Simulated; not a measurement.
## Single-point calculation of ZnSe (part 1 of 2)

The run: single-point calculation of ZnSe (slab, 16 atoms in the cell). Method and program: DFT PBE+D3(BJ), scalar-relativistic, plane waves, PAW, no spin polarisation.

The structure derives from an entry of the Crystallography Open Database. It belongs to a series of runs on one base structure; here: the slab at its places in the relaxed adsorbed structure. Figures and captions count atoms from 1; the log counts them from 0 in places.

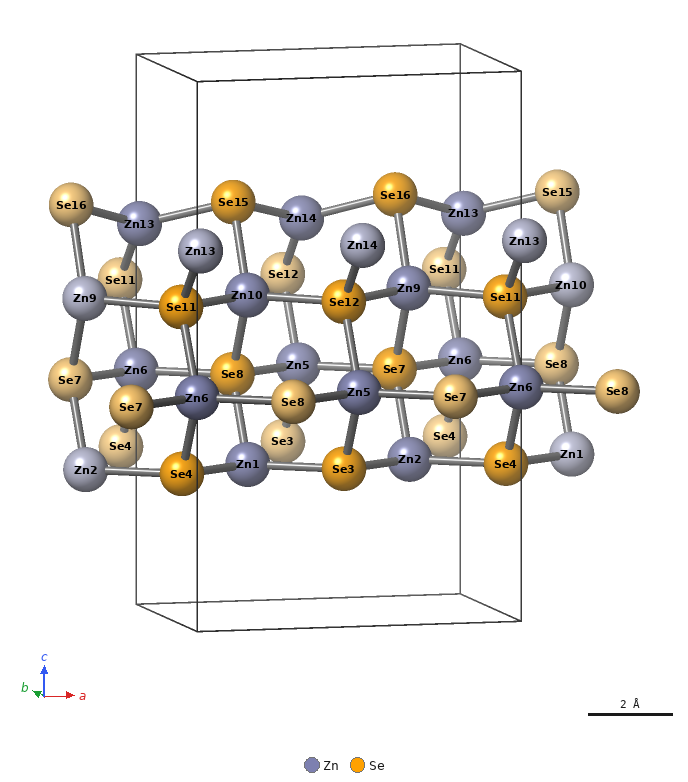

**Figure 1.** The structure (ball-and-stick view of the cell of the calculation, with the vacuum cut short, seen slightly off an axis; neighbours outside the cell are drawn fainter; atoms are numbered from 1 in the order of the input). An atom can appear more than once, as a periodic image.

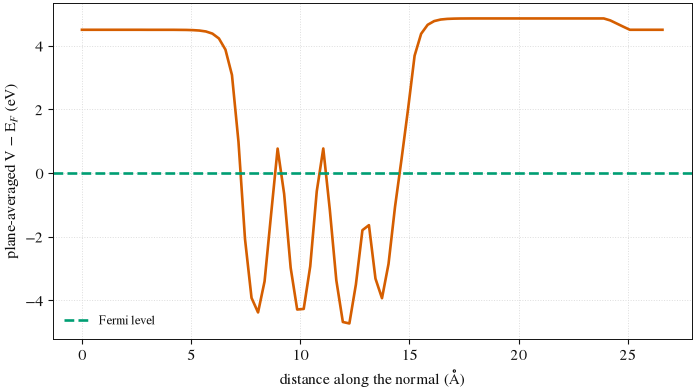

**Figure 2.** Plane average of the electrostatic potential energy of an electron across the cell, from the Fermi level. The vacuum level lies 4.86 eV above the Fermi level on the upper side and 4.50 eV on the lower.

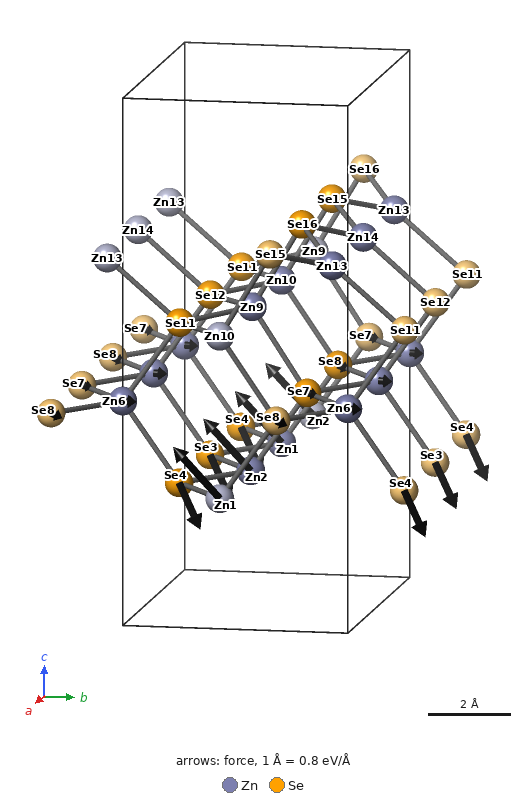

**Figure 3.** Forces on the atoms as black arrows (ball-and-stick view of the cell of the calculation, with the vacuum cut short, seen slightly off an axis; neighbours outside the cell are drawn fainter; atoms are numbered from 1 in the order of the input); the smallest are left out. The largest act on Zn2 (1.39 eV/Å); Zn1 (1.38 eV/Å); Se3, Se4 (1.02 eV/Å). The geometry is not a stationary point of this energy.

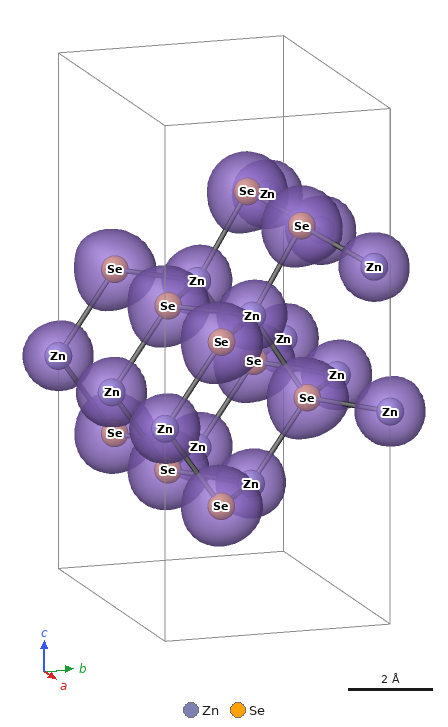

**Figure 4.** Isosurface of the valence charge density (pseudo) at 0.6 e/Å³ (purple), seen slightly off an axis. Sticks mark near contacts. At this value the density breaks into separate islands; it holds about 80 % of the electrons treated as valence. It is pinched off along the Zn–Se (2.39 Å), Zn–Se (2.44 Å) and Zn–Se (2.51 Å) contacts. On the grid the lowest density along these lines, outside the cores, is 0.48 e/Å³ (Zn–Se, 2.39 Å), 0.44 e/Å³ (Zn–Se, 2.44 Å) and 0.38 e/Å³ (Zn–Se, 2.51 Å). Core electrons are frozen (PAW), so the fields are smoothed inside the atomic spheres.

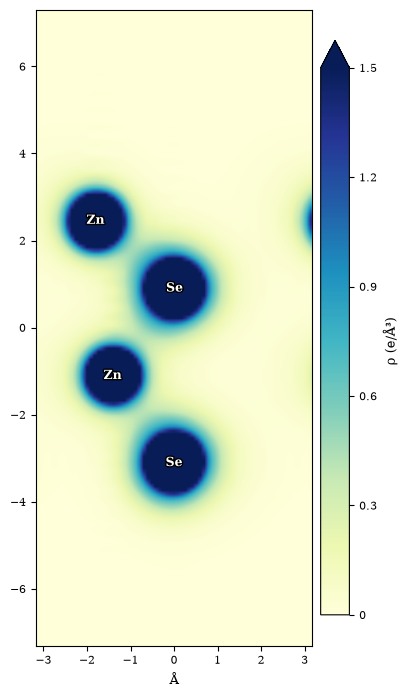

**Figure 5.** Valence pseudo-density on the (100) plane of the calculation cell, a cut from vacuum to vacuum. The section cuts through Se and Zn sites. Zn–Se (2.39 Å): the density is about 0.51 e/Å³ at the midpoint. Zn–Se (2.45 Å): ρ is about 0.46 e/Å³ halfway. The density dies away to nearly zero in the vacuum.

The input and output of the run follow.

Input file
```yaml
crystal:
  lattice:
    - [7.9972834977, 0.0, 0.0]
    - [0.0, 5.6549333923, 0.0]
    - [0.0, 0.0, 26.8873626233]
  atoms:
    - { symbol: Zn, position: [0.25, 0.5, 0.29753755] }
    - { symbol: Zn, position: [0.75, 0.5, 0.29753755] }
    - { symbol: Se, position: [0.5, 0.25, 0.29753755] }
    - { symbol: Se, position: [0.0, 0.25, 0.29753755] }
    - { symbol: Zn, position: [0.5, 0.0, 0.3718966793] }
    - { symbol: Zn, position: [0.0, 0.0, 0.3718966793] }
    - { symbol: Se, position: [0.75, 0.75, 0.3718966793] }
    - { symbol: Se, position: [0.25, 0.75, 0.3718966793] }
    - { symbol: Zn, position: [0.7483127061, 0.5059108413, 0.4503165329] }
    - { symbol: Zn, position: [0.2487361354, 0.4989301971, 0.4488476122] }
    - { symbol: Se, position: [-0.0025526814, 0.2520044098, 0.4466569663] }
    - { symbol: Se, position: [0.4996123581, 0.2514275753, 0.4467881144] }
    - { symbol: Zn, position: [-0.0028493781, -0.0696866919, 0.5045177737] }
    - { symbol: Zn, position: [0.4974375374, -0.0696547721, 0.5049241309] }
    - { symbol: Se, position: [0.2470426125, 0.7222597968, 0.5265394989] }
    - { symbol: Se, position: [0.7475559706, 0.7266277069, 0.5285541863] }
basis:
  ecutwfc: 420
kpoints:
  mp_grid: { grid: [2, 3, 1] }
hamiltonian:
  xc: pbe
  dispersion: d3bj
scf:
  occupations: { method: gaussian, width: 0.05 }
output:
  forces: true
  eigenvalues: true
  write_density: true
  volumetric_format: npy
efield:
  axis: 3
  dipole_correction: true
  ramp_width: 0.04
```

Launched with:
```bash
dft run input.yaml --threads 4 --pin off --max-ram 10240MiB --backend cpu --events-out ev --progress --plain --runs-dir out
```

Output
```
Engine: dft, x86_64-unknown-linux-gnu
Pseudopotentials: kind: paw
Pseudopotential: Zn, paw, valence charge 12, recommended cutoff 420 eV (normal), Zn.paw
Pseudopotential: Se, paw, valence charge 16, recommended cutoff 420 eV (normal), Se.paw
Functional definition: PBE
  parameter kappa = 0.804
  parameter beta = 0.06672455060314922
  exchange = pbe_x(kappa = kappa, mu = beta*pi^2/3)
  correlation = pbe_c(beta = beta)
Crystal: 16 atoms, lattice volume = 1215.957 Å³
Basis set: ecut = 420 eV, 23837 PW (Γ), exchange–correlation on 108×80×360 points (8 copies of the dense FFT grid, shifted against one another)
Bands: 135, of which v1, the nominal top of the filled ones, is band 112 counted from 1 (111 counted from 0)
Symmetry: 1 space group operations
Space group: P1 (ITA 1), of the structure as read, at distance tolerance 1.1e-4 Å
k-points: 4 of 6 (time reversal used)
Non-local potential: Zn, projectors of the file, l = 0: 2, l = 1: 2, l = 2: 3, l = 3: 1
Non-local potential: Se, projectors of the file, l = 0: 2, l = 1: 2, l = 2: 3, l = 3: 1
PAW form: soft (Blöchl's): semilocal exchange-correlation on the pseudo side does not see the compensation charge
PAW one-centre angular grid: Zn, 590 points (default); XC on 64 Gauss nodes
PAW one-centre angular grid: Se, 590 points (default); XC on 64 Gauss nodes
Initial density: superposition of atomic densities (neutral atoms: chi_scale 0, normalization atom), corrected by the library's trained network
Initial wavefunctions: pseudopotential atomic-orbital guess
Functional: x = pbe(κ = 0.804, μ = 0.2195149727645171), c = pbe(β = 0.06672455060314922)
SCF iter   1: F=—  HF=-70317.142270 eV  |F-HF|=—  |Δ(HF+E_count)|=         —  Δρ=6.69e-4  dr2=3.39e-2  ethr=1.77e-3  p=-0.071 e·Å  D=-1.06e-2 V/Å  ΔV_dip=0.29 eV  dr2_dipole=5.17e-4  V_vac-E_F(+/−)=4.71/4.42 eV  ⟨swp⟩=8.0  Hψ=2360  notcnv=0  defer=39
efield: sawtooth ramp at fractional position 0.8930 (placed from the atoms, in the widest stretch of the axis that holds none; the zero of the levels goes with the place), width 0.0400; the density the first Hamiltonian is built on has a dipole p = -0.071 e·Å; the dipole correction subtracts the counter field D = -1.06e-2 V/Å, which shifts the + side's vacuum level by +0.29 eV against the − side's; the planar-averaged density in the ramp window peaks in size at 6.2e-6 e/Å³
preconditioner: auto → Resta (q_TF=auto, 2.058 Å⁻¹)  ε∞=2.5  [insulator: Δε(μ)=1.369 eV  Ē_g=10.410 eV  σ=0.050 eV  W_gap=1.00  n_scr=182 (ndim 8)  ℏωp=12.8 eV  f_vac=0.671  D(μ)=0.00/eV (n_scr^D=0)  ε∞_Penn≈2.5  vacuum switching on, ρ_ref=7.9e-3 e/Å³]
SCF iter   2: F=—  HF=-70317.139307 eV  |F-HF|=—  |Δ(HF+E_count)|=   2.96e-3  Δρ=4.14e-4  dr2=3.53e-3  ethr=1.52e-5  p=-0.090 e·Å  D=-1.33e-2 V/Å  ΔV_dip=0.36 eV  dr2_dipole=4.83e-5  V_vac-E_F(+/−)=4.84/4.48 eV  ⟨swp⟩=2.0  Hψ=737  notcnv=0  defer=69
SCF iter   3: F=—  HF=-70317.139536 eV  |F-HF|=—  |Δ(HF+E_count)|=   2.29e-4  Δρ=1.84e-4  dr2=6.19e-4  ethr=1.58e-6  p=-0.085 e·Å  D=-1.26e-2 V/Å  ΔV_dip=0.34 eV  dr2_dipole=2.44e-5  V_vac-E_F(+/−)=4.83/4.49 eV  ⟨swp⟩=2.0  Hψ=741  notcnv=0  defer=69
SCF iter   4: F=—  HF=-70317.140171 eV  |F-HF|=—  |Δ(HF+E_count)|=   6.35e-4  Δρ=9.94e-5  dr2=2.14e-4  ethr=2.76e-7  p=-0.091 e·Å  D=-1.36e-2 V/Å  ΔV_dip=0.37 eV  dr2_dipole=3.05e-5  V_vac-E_F(+/−)=4.86/4.49 eV  ⟨swp⟩=2.0  Hψ=741  notcnv=0  defer=69
SCF iter   5: F=—  HF=-70317.140198 eV  |F-HF|=—  |Δ(HF+E_count)|=   2.79e-5  Δρ=3.08e-5  dr2=1.51e-5  ethr=9.57e-8  p=-0.089 e·Å  D=-1.32e-2 V/Å  ΔV_dip=0.36 eV  dr2_dipole=4.49e-7  V_vac-E_F(+/−)=4.85/4.50 eV  ⟨swp⟩=2.0  Hψ=725  notcnv=0  defer=69
SCF iter   6: F=—  HF=-70317.140193 eV  |F-HF|=—  |Δ(HF+E_count)|=   5.18e-6  Δρ=1.01e-5  dr2=1.89e-6  ethr=6.74e-9  p=-0.089 e·Å  D=-1.33e-2 V/Å  ΔV_dip=0.36 eV  dr2_dipole=1.24e-7  V_vac-E_F(+/−)=4.86/4.50 eV  ⟨swp⟩=2.0  Hψ=757  notcnv=0  defer=69
SCF iter   7: F=—  HF=-70317.140195 eV  |F-HF|=—  |Δ(HF+E_count)|=   1.37e-6  Δρ=5.68e-6  dr2=3.46e-7  ethr=8.45e-10  p=-0.089 e·Å  D=-1.33e-2 V/Å  ΔV_dip=0.36 eV  dr2_dipole=1.07e-8  V_vac-E_F(+/−)=4.86/4.50 eV  ⟨swp⟩=2.0  Hψ=860  notcnv=0  defer=69
SCF iter   8: F=-70317.140195 eV  HF=-70317.140195 eV  |F-HF|=7.91e-8  |Δ(HF+E_count)|=   1.61e-7  Δρ=2.21e-6  dr2=5.45e-8  ethr=4.46e-11  p=-0.089 e·Å  D=-1.33e-2 V/Å  ΔV_dip=0.36 eV  dr2_dipole=2.53e-9  V_vac-E_F(+/−)=4.86/4.50 eV  ⟨swp⟩=20.0  Hψ=3226  notcnv=0
SCF 1 converged in 8 iterations: F = -70317.140195 eV  dr2 = 5.45e-8
  greatest PAW one-centre occupation: 1.000 electrons in one spin orbital (limit 2), on the Se atom at site 10 (counted from 0), in its partial waves of l = 2
SCF converged after 8 iterations
Free energy (F): -70317.140195 eV
Harris-Foulkes:  -70317.140195 eV  (|F-HF|=7.91e-8)
Internal energy: -70317.140195 eV  (E = F + TS)
E sigma→0 (E₀):  -70317.140195 eV
Fermi energy:    -1.051224 eV
Dipole field:    D = -0.013269 V/Å  (p = -0.089166 e·Å, saw-weighted, corrected)
Work function:   Φ+ = 4.8585 eV   Φ− = 4.5018 eV
Levels:          The Fermi level and band energies are counted from a zero that moves with the ramp; work functions are not
--- Per-component energies (eV) ---
  E_band       = -4930.440935
  E_kinetic    = 1993.736293
  E_local      = -263200.979617  (includes V_loc(G=0)·N_el)
  E_nonlocal   = 147.912207
  E_hartree    = 129375.401199
  E_xc         = -1926.908742
  E_vxc        = -1194.904063  (∫ρ·V_xc dr)
  E_paw        = -29915.452991  (= ΣΔE_a)
  E_vpaw       = -1426.654899  (= ΣTr[D̂ρ^β])
  E_aug_tail   = -0.007475  (compensation charges beyond the density's cutoff)
  E_efield     = 0.000592  (sawtooth field / dipole correction)
  E_vefield    = -0.339200  (∫n·V_field dr)
  E_ewald      = 93212.903307
  E_disp       = -3.744966  (pairwise vdW)
  E_smearing   = -0.000000  (= −TS)
  E_closure    = -0.000000  (closes the sum)
  Σ components = -70317.140195   (vs F -70317.140195, Δ=0.00e0)
```

Cost: the PBE+D3(BJ) single point behind this (16 atoms in its input) took 46 s (wall time) on 4 threads of Intel Xeon Platinum 8488C (Sapphire Rapids), with a peak memory of 2.6 GiB. The host was shared, so the time is rough. The program was a development build.
